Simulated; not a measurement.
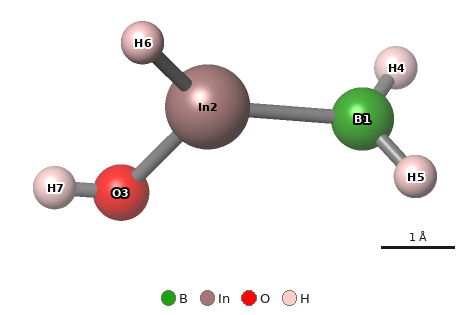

Figure 1. The structure (ball-and-stick view, seen at a tilt; atoms are numbered from 1 in the order of the input). Sticks mark near contacts. Bond lengths as drawn: B–H 1.20 Å, B–In 2.24 Å, H–In 1.72 Å, H–O 0.96 Å and In–O 2.00 Å.

Single-point calculation of InBH$_{4}$O

InBH$_{4}$O, computed with RKS PBE-D4/def2-TZVPP.

The geometry is a minimum found at another level. The geometry comes from this level: PBE0-D4/def2-TZVP.

Output:
```
Functional definition: PBE
  name "PBE"
  cite "Perdew, Burke & Ernzerhof, Phys. Rev. Lett. 77, 3865 (1996) doi:10.1103/PhysRevLett.77.3865"
  parent pbe
  parameter kappa = 0.804
  parameter beta = 0.06672455060314922
  exchange = pbe_x(kappa = kappa, mu = beta*pi^2/3)
  correlation = pbe_c(beta = beta)
944 factors; their error is unknown
mean field evaluation 1: about -7948.4516 eV, gradient 7.4e1 eV
mean field evaluation 2: about -7806.7040 eV, gradient 1.9e2 eV
mean field evaluation 4: about -7957.8760 eV, gradient 2.0e1 eV
mean field evaluation 8: about -7958.9311 eV, gradient 1.5e-1 eV
mean field evaluation 16: about -7958.9213 eV, gradient 4.1e-4 eV
mean field -7958.92127332 eV, -292.4849620440 hartree, gradient 3.0e-5 eV, S^2 0.000000; 0 other end points of the search recorded, 0 dependent functions left out
reference -7958.92133237 eV, -292.4849642140 hartree; 19, 19 occupied and 149, 149 virtual orbitals, 944 factors
Total energy: -7959.01795016 eV, -292.4885148523 hartree
```

This output came from the following input.

Input file:
```yaml
crystal:
  periodic: [false, false, false]
  atoms:
    - {symbol: B, position_ang: [0.557694, -0.355073, -1.536792]}
    - {symbol: In, position_ang: [0.016682, 0.548826, 0.435474]}
    - {symbol: O, position_ang: [-1.005762, -0.717972, 1.600758]}
    - {symbol: H, position_ang: [-0.165788, -0.260749, -2.483546]}
    - {symbol: H, position_ang: [1.585635, -0.945613, -1.689485]}
    - {symbol: H, position_ang: [0.250322, 2.063981, 1.225170]}
    - {symbol: H, position_ang: [-1.238802, -0.333401, 2.448421]}
basis:
  gaussian: {orbitals: def2-TZVPP}
hamiltonian: {xc: pbe, dispersion: d4}
```

Run as:
```bash
dft run in.yaml --threads 2 --pin off --events-out ev --progress --plain --max-ram 4352MiB
```

Results in brief:

```json
{"quantity": "outcome", "value": "converged"}
{"quantity": "total energy", "value": "−7959.0180 eV"}
{"quantity": "mean-field energy", "value": "−7958.9213 eV"}
{"quantity": "dispersion energy", "value": "−0.0966 eV"}
{"quantity": "SCF solution under orbital rotations", "value": "stable"}
{"quantity": "hardware", "value": "2 threads of Intel Xeon, 11 GiB of memory available, shared host"}
{"quantity": "wall time", "value": "1.2 s (CPU time 2.3 s)"}
{"quantity": "peak memory", "value": "0.18 GiB"}
```
